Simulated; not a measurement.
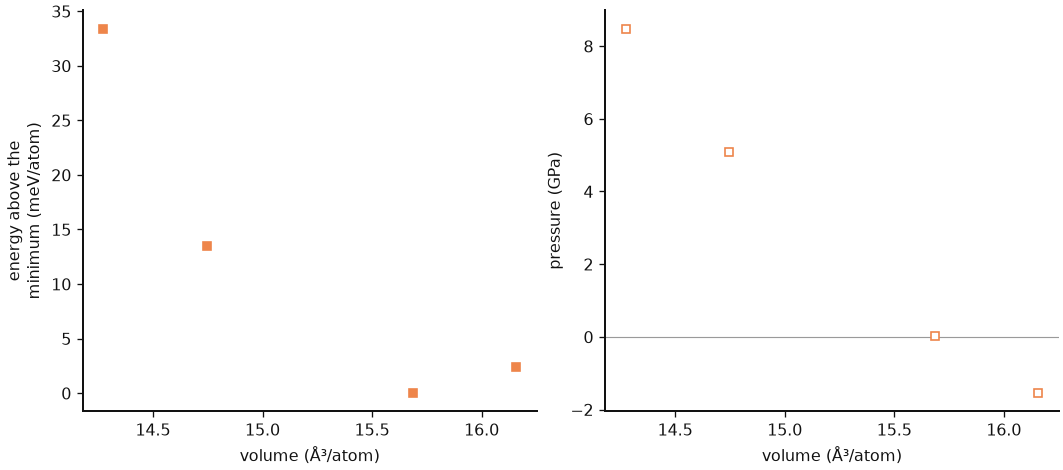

The plot gives the computed energy above the minimum and pressure against volume for Sn₂GeO₃, space group Cmmm (No. 65) (cell built by us, not taken from a database).

Cell as given: a = 8.684 Å, b = 8.684 Å, c = 3.047 Å, α = 90.00°, β = 90.00°, γ = 155.82°; 6 atoms.

Computed with an electronic-structure code: third-order Birch-Murnaghan fit to density functional energies at scaled volumes of the given relaxed cell, shape and atoms relaxed at each volume; energies count from the fitted minimum; plane waves with PAW datasets, Γ-centred k mesh. Level: PBE, no spin polarisation.

wave cutoff 420 eV; k mesh 10×10×12; occupations Gaussian; smearing width 0.1 eV.

The point at volume 15.215 Å³/atom is left out of the plot. What does the calculation give there?

| volume (Å³/atom) | energy above the minimum (meV/atom) | pressure (GPa) |
| --- | --- | --- |
| 15.215 | 3.1 | 2.21 |

Note: pressure derivative unusual.

Wall time of the runs with 6 atoms in the input, where recorded: PBE fixed-volume relaxation (4 runs), 73 to 80 s each; PBE cell relaxation, 2.3 min. They ran on one thread of AMD EPYC 9R45 (Zen 5). This isn't a like-for-like benchmark. The hosts were shared, and the program was a development build.
